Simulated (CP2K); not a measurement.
# C3H4O (cyclopropanone): PM3

Aim: the energy change on altering one bond length of C3H4O (cyclopropanone) at PM3, from 2 runs. 

The calculation is run with CP2K 2026.2.

4 further runs of the same task are left out: 4 that didn't finish.

**What was measured.**

NIST CCCBDB quotes, for the gas: dipole moment 2.67 D.

The runs below are set against these values where they give the same quantity.

### 1 The structure to begin with

C3H4O has 8 atoms, charge 0, and is taken as a singlet. SMILES: `O=C1CC1`. The shape is that of a PBE0-D4/def2-TZVP optimisation.

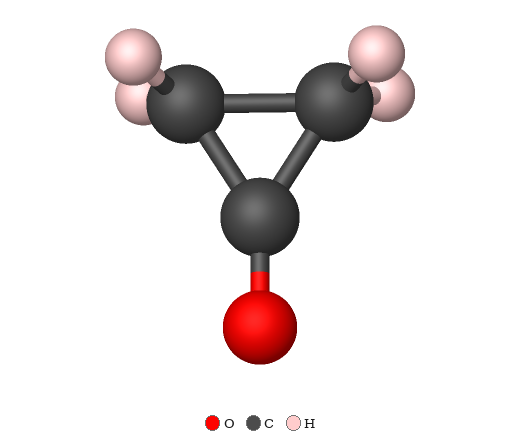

The structure, seen from a chosen angle (oxygen red, carbon dark grey, hydrogen pink).

### 2 The energy at PM3

Contents of mol.inp:

```
&GLOBAL
   PROJECT mol
   RUN_TYPE ENERGY
   PRINT_LEVEL MEDIUM
&END GLOBAL
&FORCE_EVAL
   METHOD QUICKSTEP
   &DFT
      CHARGE 0
      MULTIPLICITY 1
      # Quickstep
      &QS
         METHOD PM3
         EPS_DEFAULT 1.0E-10
         &SE
            &COULOMB
               CUTOFF [angstrom] 50
               RC_RANGE [angstrom] 0
            &END COULOMB
            &EXCHANGE
               CUTOFF [angstrom] 50
               RC_RANGE [angstrom] 0
            &END EXCHANGE
         &END SE
      &END QS
      # no periodic images
      &POISSON
         PERIODIC NONE
         POISSON_SOLVER ANALYTIC
      &END POISSON
      # self-consistent field
      &SCF
         SCF_GUESS ATOMIC
         EPS_SCF 1.0E-06
         MAX_SCF 40
         &OT ON
            MINIMIZER DIIS
            PRECONDITIONER FULL_SINGLE_INVERSE
         &END OT
         &OUTER_SCF
            EPS_SCF 1.0E-06
            MAX_SCF 8
         &END OUTER_SCF
      &END SCF
      # extra output
      &PRINT
         &MOMENTS
            PERIODIC F
            REFERENCE COM
            MAX_MOMENT 1
         &END MOMENTS
         &MO_CUBES
            NLUMO 3
            NHOMO -1
            WRITE_CUBE F
         &END MO_CUBES
         &HIRSHFELD OFF
         &END HIRSHFELD
      &END PRINT
   &END DFT
   &SUBSYS
      &CELL
         ABC [angstrom] 15.1 14.9 14.2
         PERIODIC NONE
      &END CELL
      &COORD
         O      5.981835     8.104640     8.177440
         C      7.030645     7.818760     7.691720
         C      8.379225     8.244330     7.323610
         C      7.859405     6.799730     7.051390
         H      8.504225     8.903000     6.470400
         H      9.118165     8.373490     8.107660
         H      7.648995     6.526490     6.022560
         H      8.263045     5.997000     7.659780
      &END COORD
   &END SUBSYS
&END FORCE_EVAL
```

Started as:

```sh
$ OMP_NUM_THREADS=1 cp2k.psmp mol.inp > mol.out
```

Output:

```text
CP2K| version string:                                       CP2K version 2026.2
[...]
 GLOBAL| Method name                                                        CP2K
[...]
 GLOBAL| Run type                                                         ENERGY
[...]
                             - Atoms:                                          8
[...]
                             - Spherical basis functions:                     20
[...]
 Number of electrons:                                                         22
[...]
     1 OT DIIS     0.80E-01    0.0     0.39910545       -20.4954134436 -2.05E+01
[...]
    16 OT DIIS     0.80E-01    0.0     0.00000100       -26.0654055056 -3.72E-10
  *** SCF run converged in    16 steps ***
  Core-core repulsion energy [eV]:                           1328.08284166170529
  Core Hamiltonian energy [eV]:                             -1109.90470557347521
  Two-electron integral energy [eV]:                        -1854.90778135448431
  Electronic energy [eV]:                                   -2037.35859625071726
  Total energy [eV]:                                         -709.27575458901208
  Atomic reference energy [eV]:                               709.17686305907000
  Heat of formation [kcal/mol]:                                -2.28049303708259
[...]
 SE_DIPOLE| Moment [Debye]         -1.90329811       0.51878755       0.88145112
 SE_DIPOLE| Derivative [a.u.]       0.00000000       0.00000000       0.00000000
 *** WARNING in qs_scf_post_se.F:140 :: Printing of MO cube files not ***
 *** implemented for Semi-Empirical method.                           ***
 ENERGY| Total FORCE_EVAL ( QS ) energy [hartree]            -26.065405505575548
[...]
```

Run time: 0.5 s. Hardware: 1 thread of Arm Neoverse V2, shared host.

### 3 The distorted shape, same level

Contents of job.inp:

```
&GLOBAL
   PROJECT_NAME job
   RUN_TYPE ENERGY
   PRINT_LEVEL MEDIUM
&END GLOBAL

&FORCE_EVAL
   METHOD QUICKSTEP
   &DFT
      &QS
         METHOD PM3
         EPS_DEFAULT 1.0E-10
         &SE
            &COULOMB
               CUTOFF [angstrom] 50
               RC_RANGE [angstrom] 0
            &END COULOMB
            &EXCHANGE
               CUTOFF [angstrom] 50
               RC_RANGE [angstrom] 0
            &END EXCHANGE
         &END SE
      &END QS
      &POISSON
         PERIODIC NONE
         POISSON_SOLVER ANALYTIC
      &END POISSON
      &SCF
         SCF_GUESS ATOMIC
         EPS_SCF 1.0E-06
         MAX_SCF 40
         &OT
            MINIMIZER DIIS
            PRECONDITIONER FULL_SINGLE_INVERSE
         &END OT
         &OUTER_SCF
            EPS_SCF 1.0E-06
            MAX_SCF 8
         &END OUTER_SCF
      &END SCF
      &PRINT
         &MOMENTS
            PERIODIC F
            REFERENCE COM
            MAX_MOMENT 1
         &END MOMENTS
         &MO_CUBES
            NLUMO 3
            NHOMO -1
            WRITE_CUBE F
         &END MO_CUBES
         &HIRSHFELD OFF
         &END HIRSHFELD
      &END PRINT
   &END DFT
   &SUBSYS
      &CELL
         ABC 16.4 14.9 14.7
         PERIODIC NONE
      &END CELL
      &COORD
         O      6.002565     8.447687     8.718864
         C      8.309915     7.818760     7.650295
         C      9.658495     8.244330     7.282186
         C      9.138675     6.799730     7.009966
         H      9.783495     8.903000     6.428976
         H     10.397435     8.373490     8.066235
         H      8.928265     6.526490     5.981136
         H      9.542315     5.997000     7.618356
      &END COORD
   &END SUBSYS
&END FORCE_EVAL
```

Started as:

```sh
$ OMP_NUM_THREADS=1 cp2k.psmp job.inp > job.out
```

Output:

```text
CP2K| version string:                                       CP2K version 2026.2
[...]
 GLOBAL| Method name                                                        CP2K
[...]
 GLOBAL| Run type                                                         ENERGY
[...]
                             - Atoms:                                          8
[...]
                             - Spherical basis functions:                     20
[...]
 Number of electrons:                                                         22
[...]
     1 OT DIIS     0.80E-01    0.0     0.41535446       -21.1588528860 -2.12E+01
[...]
    35 OT DIIS     0.80E-01    0.0     0.00000085       -25.7205221379 -4.30E-10
  *** SCF run converged in    35 steps ***
  Core-core repulsion energy [eV]:                           1112.98875753793072
  Core Hamiltonian energy [eV]:                             -1085.99012343397112
  Two-electron integral energy [eV]:                        -1453.77926998033377
  Electronic energy [eV]:                                   -1812.87975842413812
  Total energy [eV]:                                         -699.89100088620739
  Atomic reference energy [eV]:                               709.17686305907000
  Heat of formation [kcal/mol]:                               214.13708576375981
[...]
 SE_DIPOLE| Moment [Debye]         -2.43770600       0.66443394       1.12895901
 SE_DIPOLE| Derivative [a.u.]       0.00000000       0.00000000       0.00000000
 *** WARNING in qs_scf_post_se.F:140 :: Printing of MO cube files not ***
 *** implemented for Semi-Empirical method.                           ***
 ENERGY| Total FORCE_EVAL ( QS ) energy [hartree]            -25.720522137927802
[...]
```

It took 0.62 s on 1 thread of Arm Neoverse V2, shared host.

### 4 What came out

Level: PM3.

```
                                                         quantity           value
                                        first shape: total energy    -26.06541 Eh
                                       first shape: dipole moment          2.16 D
                                   first shape: heat of formation   -2.3 kcal/mol
                                    distorted shape: total energy    -25.72052 Eh
                                   distorted shape: dipole moment          2.77 D
                               distorted shape: heat of formation  214.1 kcal/mol
energy change with the O1–C2 bond stretched from 1.191 to 2.619 Å        9.385 eV
```

**Reading.** One bond (distorted shape) is far stretched, which a spin-restricted single reference describes badly. With the O1–C2 bond stretched from 1.191 to 2.619 Å the energy rises by 9.38 eV (905 kJ/mol). The first shape isn't relaxed at this level, so the change isn't measured from a minimum. A restricted reference can't describe the breaking bond well at this length. Experiment gives 2.67 D for the dipole moment (NIST CCCBDB), so the computed value is 0.51 D (19 %) too low.
